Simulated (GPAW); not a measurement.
# Angle-resolved view of bilayer T-SnBr2, part 4 of 4

Aim: the bands that angle-resolved photoemission would see on bilayer T-SnBr2, and the vacuum level. Spin–orbit coupling is left out of the bands unless a step names it.

GPAW 26.7.0; DFT, PBEsol, PAW datasets of GPAW, plane waves, scalar-relativistic.

So far, gap on the k-mesh (eV): step 2 (the crystal that the slab is cut from) 1.82.

## 5. Constant-energy maps

Analysers record intensity over the zone at fixed energy, so the same weights are taken on a square grid of wave vectors.

File run.py:

```python
import json
import numpy as np
from ase import Atoms
from ase.parallel import paropen
from gpaw import GPAW, PW, FermiDirac, Mixer, MixerDif, setup_paths

setup_paths.insert(0, '.')
atoms = Atoms(['Br', 'Sn', 'Br', 'Br', 'Sn', 'Br'],
              cell=[[4.32981, 0.0, 0.0], [-2.164905, 3.749725, 0.0], [0.0, 0.0, 24.905507]],
              scaled_positions=[[0.333333, 0.666667, 0.69721], [-0.0, 0.0, 0.631755], [0.666667, 0.333333, 0.566118], [0.333333, 0.666667, 0.433882], [0.0, -0.0, 0.368245], [0.666667, 0.333333, 0.30279]],
              pbc=(True, True, True))
params = dict(mode=PW(420),
              xc='PBEsol',
              kpts={'size': (6, 6, 1), 'gamma': True},
              occupations=FermiDirac(0.02),
              nbands=-13,
              maxiter=200,
              txt='gs.txt',
              mixer=Mixer(0.05, 8, 80))
atoms.calc = calc = GPAW(**params)
atoms.get_potential_energy()
ef = calc.get_fermi_level()
nk, ns = len(calc.get_ibz_k_points()), calc.get_number_of_spins()
out = dict(free=atoms.get_potential_energy(force_consistent=True), ef=ef, nel=calc.get_number_of_electrons(), cell=atoms.cell[:], frac=atoms.get_scaled_positions(wrap=False),
           eig=[[calc.get_eigenvalues(k, s) for k in range(nk)] for s in range(ns)], forces=atoms.get_forces(apply_constraint=False))
out['v'] = calc.get_electrostatic_potential().mean(axis=(0, 1))
kpts = [[0.284014, -0.262069, 0.0], [0.373512, -0.306818, 0.0], [0.46301, -0.351567, 0.0], [-0.447491, -0.396316, 0.0], ..., [0.0, 0.0, 0.0]]  # list cut here
bands = calc.fixed_density(kpts=kpts, symmetry='off', txt='bands.txt', convergence={'bands': -3})
out['band_e'] = [[bands.get_eigenvalues(k, s) for k in range(len(kpts))] for s in range(ns)]
bands.write('bands.gpw', mode='all')
with paropen('out.json', 'w') as f:
    json.dump(out, f, default=lambda a: a.tolist())
```

Launch:

```console
gpaw-setup -f PBEsol Br > setup.log
gpaw-setup -f PBEsol Sn > setup.log
OMP_NUM_THREADS=1 mpirun -n 4 gpaw python run.py > run.log
```

Numbers of over 12 decimals in the logs are rounded to 6 here.

Log:

```text
__  _  _
 | _ |_)|_||  |
 |__||  | ||/\| - 26.7.0

units:  Angstrom and eV
cores:  4
OpenMP: True

Versions:

Paths:

Git-hashes:

OMP_NUM_THREADS: 1

Environment variables:
  GPAW_CPUPY:          False
  GPAW_DEBUG:          False
  GPAW_MPI_BACKEND:    cgpaw
  GPAW_MPI_OPTIONS:    None
  GPAW_NO_C_EXTENSION: False
  GPAW_NO_GPU_MPI:     False
  GPAW_TRACE:          False
  GPAW_USE_GPUS:       False

Input parameters:
  mode=PW(ecut=420.0),
  kpts=MonkhorstPack(size=(6, 6, 1), gamma=True),
  maxiter=200,
  mixer=Pulay(name='pulay', nmaxold=8, beta=0.05, weight=80, sigma=0.015, g_ss=None),
  nbands=-13,
  occupations=Occupations(name='fermi-dirac', width=0.02, fixmagmom=False),
  xc=XC(name='PBEsol')

Diagonalizing LCAO Hamiltonian
Converting LCAO to pw mode

         Br

       Sn
             Br

         Br

       Sn

             Br

Atoms  # Å, Bohr magnetons
|   | symbol |         x |        y |         z |    initial magnetic moments |
|---|--------|-----------|----------|-----------|-----------------------------|
| 0 |     Br | -0.000002 | 2.499818 | 17.364369 | ( 0.0000,  0.0000,  0.0000) |
| 1 |     Sn |  0.000000 | 0.000000 | 15.734179 | ( 0.0000,  0.0000,  0.0000) |
| 2 |     Br |  2.164907 | 1.249907 | 14.099456 | ( 0.0000,  0.0000,  0.0000) |
| 3 |     Br | -0.000002 | 2.499818 | 10.806051 | ( 0.0000,  0.0000,  0.0000) |
| 4 |     Sn |  0.000000 | 0.000000 |  9.171328 | ( 0.0000,  0.0000,  0.0000) |
| 5 |     Br |  2.164907 | 1.249907 |  7.541138 | ( 0.0000,  0.0000,  0.0000) |

Unit cell  # Å
| periodic |         x |        y |         z |   lengths |     angles |
|----------|-----------|----------|-----------|-----------|------------|
|      yes |  4.329810 | 0.000000 |  0.000000 |  4.329810 |  90.000000 |
|      yes | -2.164905 | 3.749725 |  0.000000 |  4.329810 |  90.000000 |
|      yes |  0.000000 | 0.000000 | 24.905507 | 24.905507 | 120.000003 |

Number of symmetries: 2
Symmetry operations  # r_c * U_cc + t_c -> r_c
|   | kind |            matrix            |
|---|------|------------------------------|
| 0 |  E   |  1, 0, 0,  0, 1, 0,  0, 0, 1 |
| 1 |  i   | -1, 0, 0,  0,-1, 0,  0, 0,-1 |

BZ-sampling:
  Number of BZ points: 36
  Number of IBZ points: 20

  Monkhorst-Pack size: [6, 6, 1]
  Monkhorst-Pack shift: [0.083333, 0.083333, 0.0]

K-points  # in reciprocal-cell coordinates
|     |                                coordinates |     weight |
|-----|--------------------------------------------|------------|
|   0 | (  0.00000000,   0.00000000,   0.00000000) | 0.02777778 |
|   1 | (  0.00000000,   0.16666667,   0.00000000) | 0.05555556 |
|   2 | (  0.00000000,   0.33333333,   0.00000000) | 0.05555556 |
|   3 | (  0.00000000,   0.50000000,   0.00000000) | 0.02777778 |
|   4 | (  0.16666667,  -0.33333333,   0.00000000) | 0.05555556 |
|   5 | (  0.16666667,  -0.16666667,   0.00000000) | 0.05555556 |
|   6 | (  0.16666667,   0.00000000,   0.00000000) | 0.05555556 |
|   7 | (  0.16666667,   0.16666667,   0.00000000) | 0.05555556 |
|   8 | (  0.16666667,   0.33333333,   0.00000000) | 0.05555556 |
|   9 | (  0.16666667,   0.50000000,   0.00000000) | 0.05555556 |
| ... |                                            |            |
|  19 | (  0.50000000,   0.50000000,   0.00000000) | 0.02777778 |

Plane wave coefficients: 7937
Cutoff: 420.0 eV

Spin-components: 1 (collinear spins)
Bands:           41
Projectors:      32
Spin-degeneracy: 2
Datatype:        complex128

  Storage: CPU
  Wave functions: 104_133_440 bytes (26_033_360 per core)
  Projectors: 66_035_840 bytes (16_508_960 per core)

Parallelization:
  kpt:    4
  domain: 1
  band:   1

Density:
  Valence electrons: 56.0
  Components: 1
  Grid points: [ 21  21 120]
  Charge: 0.0  # |e|

Potential:
  Grid points: [ 21  21 120]

species:
  Br:
    name:    Bromine
    Z:       35.0
    valence: 7
    core:    28
    charge:  0.0  # [|e|]
    compensation charges:
      type: gauss
      rc: 0.35  # [Å]
      lmax: 2
    cutoffs:
      filter: 1.98  # [Å]
      core: 2.38  # [Å]
    projectors
    | kind |    occ | energy [eV] | rcut [Å] |
    |------|--------|-------------|----------|
    |   4s |  2.000 |     -20.120 |    1.111 |
    |   4p |  5.000 |      -7.856 |    1.111 |
    |    s |        |       7.091 |    1.111 |
    |    p |        |      19.355 |    1.111 |
    |    d |        |       0.000 |    1.111 |

    Using partial waves for Br as LCAO basis

  Sn:
    name:    Tin
    Z:       50.0
    valence: 14
    core:    36
    charge:  0.0  # [|e|]
    compensation charges:
      type: gauss
      rc: 0.38  # [Å]
      lmax: 2
    cutoffs:
      filter: 2.23  # [Å]
      core: 2.35  # [Å]
    projectors
    | kind |    occ | energy [eV] | rcut [Å] |
    |------|--------|-------------|----------|
    |   5s |  2.000 |     -10.584 |    1.201 |
    |   5p |  2.000 |      -3.711 |    1.270 |
    |   4d | 10.000 |     -25.798 |    1.185 |
    |    s |        |      16.628 |    1.201 |
    |    p |        |      23.501 |    1.270 |
    |    d |        |       1.413 |    1.185 |

    Using partial waves for Sn as LCAO basis

Reference energy: -619293.232946  # eV

eigensolver:
  PPCG
  Converge bands: occupied
  niter=2

density mixing:
  Pulay-Mixer
  Linear mixing parameters: 0.05
  Old densities: 8
  Fourier metric: weight=80, sigma=0.015

occupation numbers:
  Fermi-Dirac:
    width: 0.0200  # eV

poisson solver:
  ecut: 3360.0  # eV

xc functional:
  name: PBEsol with 2 nearest neighbor stencil

Initialization done in: 1.690 s

convergence criteria:
- Maximum [total energy] change in last 3 cyles: 0.0005 eV / valence electron
- Maximum integral of absolute [dens]ity change: 0.0001 electrons / valence electron
- Maximum integral of absolute [eigenst]ate change: 4e-08 eV^2 / valence electron
maximum number of iterations: 200

SCF iterations
|iter     |     time |      energy | eigst |  dens |
|---------|----------|-------------|-------|-------|
|iter:   1|       0s |  -20.863318 | -0.12 |       |
|iter:   2|       3s |  -20.781508 | -1.84 | -1.33 |
|iter:   3|       6s |  -20.448386 | -2.19 | -1.39 |
|iter:   4|       9s |  -20.441849 | -2.30 | -1.65 |
|iter:   5|      13s |  -20.425756c| -2.67 | -1.77 |
|iter:   6|      16s |  -20.419043c| -4.41 | -2.04 |
|iter:   7|      19s |  -20.406458c| -3.74 | -2.10 |
|iter:   8|      23s |  -20.403097c| -4.09 | -2.53 |
|iter:   9|      26s |  -20.403784c| -4.44 | -2.88 |
|iter:  10|      29s |  -20.403029c| -4.53 | -2.82 |
|iter:  11|      33s |  -20.403015c| -6.18 | -3.38 |
|iter:  12|      36s |  -20.403017c| -7.42c| -4.05c|

Converged in 12 steps
SCF loop duration: 39.214 s (3.268 s/step)
Energy contributions relative to reference atoms: (reference = -619293.232946)

Energy contributions:
  Kinetic:          30.787366
  Coulomb:         -33.009930
  Zero:             -0.039342
  External:          0.000000
  Xc:              -18.141110
  Entropy:          -0.000000
  Spinorbit:         0.000000
  ----------------------------
  Free energy:     -20.403017
  Extrapolated:    -20.403017

dipole moment: (-14.756496, -25.558997, -0.000046)  # |e|*Ang

Fermi level: -0.904
Eigenvalues  # (at kpt = [0.000, 0.000, 0.000])
| band index |      eig [eV] | occ [0-2] |
|------------|---------------|-----------|
|          0 |       -22.822 |     2.000 |
|        ... |               |           |
|         20 |        -4.010 |     2.000 |
|         21 |        -3.908 |     2.000 |
|         22 |        -3.908 |     2.000 |
|         23 |        -3.861 |     2.000 |
|         24 |        -3.861 |     2.000 |
|         25 |        -3.750 |     2.000 |
|         26 |        -3.032 |     2.000 |
|         27 |        -2.598 |     2.000 |
|         28 |        -0.307 |     0.000 |
|         29 |        -0.195 |     0.000 |
|         30 |         1.281 |     0.000 |
|         31 |         1.281 |     0.000 |
|         32 |         1.339 |     0.000 |
|         33 |         1.339 |     0.000 |
|         34 |         3.629 |     0.000 |
|         35 |         3.759 |     0.000 |
|        ... |               |           |
|         40 |         6.004 |     0.000 |

Gap: 1.864 eV
Transition (v -> c):
  (s=0, k=14, n=27, [0.33, 0.33, 0.00]) -> (s=0, k=0, n=28, [0.00, 0.00, 0.00])
Direct/indirect transitions are different
Direct gap: 2.291 eV
Transition at: (s=0, k=0, n=27, [0.00, 0.00, 0.00])

Forces  # eV/Ang
|        x |        y |        z |
|----------|----------|----------|
|  0.00015 |  0.00037 | -0.00196 |  # Br   0
|  0.00019 | -0.00017 | -0.00586 |  # Sn   1
|  0.00023 | -0.00050 |  0.00248 |  # Br   2
| -0.00023 |  0.00050 | -0.00248 |  # Br   3
| -0.00019 |  0.00017 |  0.00586 |  # Sn   4
| -0.00015 | -0.00037 |  0.00196 |  # Br   5

Force computation time: 0.366  # s
```

Wall time 4.4 min (4 MPI ranks of Arm Neoverse V1, shared host).

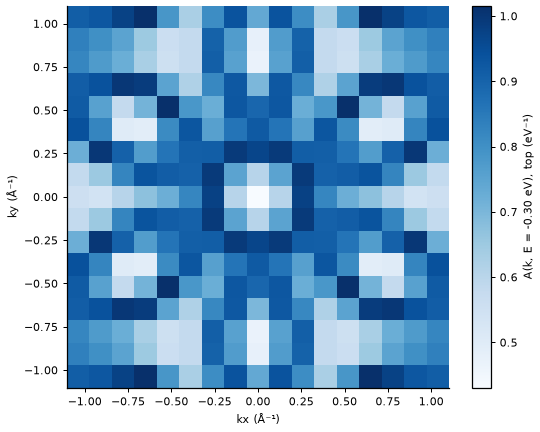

A(k, E = -0.30 eV), top over kx and ky. Zero: valence-band maximum; centre [0, 0, 0]; axes [1, 0, 0], [0, 1, 0].

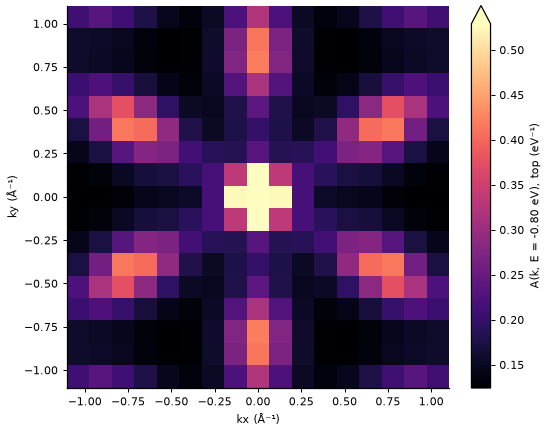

A(k, E = -0.80 eV), top over kx and ky. Zero: valence-band maximum; centre [0, 0, 0]; axes [1, 0, 0], [0, 1, 0].

Levels are drawn here with a half width of 0.2 eV, so heights of A(k,E) don't compare between steps with other widths.

In the map at -0.30 eV the intensity peaks 1.23 Å⁻¹ from the map's centre (the map runs past the first zone), and 100 % of the points pass 30 % of that peak; the grid step of 0.13 Å⁻¹ is coarse against sharp contours.

## 6. Summary of results

| Quantity | Value |
| --- | --- |
| ionisation potential | 6.28 eV |
| electron affinity (Kohn–Sham) | 4.41 eV |

What this shows: The valence top of bilayer T-SnBr2 lies 6.28 eV below the vacuum and the lowest empty level 4.41 eV. The gap on the path is indirect, from K to Γ. The structure comes from a computed Materials Project entry, not from a measurement. The in-plane lattice is the parent's, not this functional's own, and band edges are sensitive to such strain. Spin–orbit coupling is left out, which matters for the heavy atoms here. The affinity uses the Kohn–Sham gap, which is too small, so the true affinity is lower and the true ionisation potential usually higher.

[Logs are printed without paths, hosts, clocks, repeated set-up lines and the standing remarks that a program may print on its own settings, such as how far it seeks lower states.]

[Hosts, paths, dates, database ids (printed as entryN), source tags and the programs' standing remarks are cut or masked in the printed files.]

[Maps of the electrostatic potential energy from the unnamed code leave out the sawtooth potential of an applied field or a dipole correction, so their vacuum need not be flat; work functions include it.]
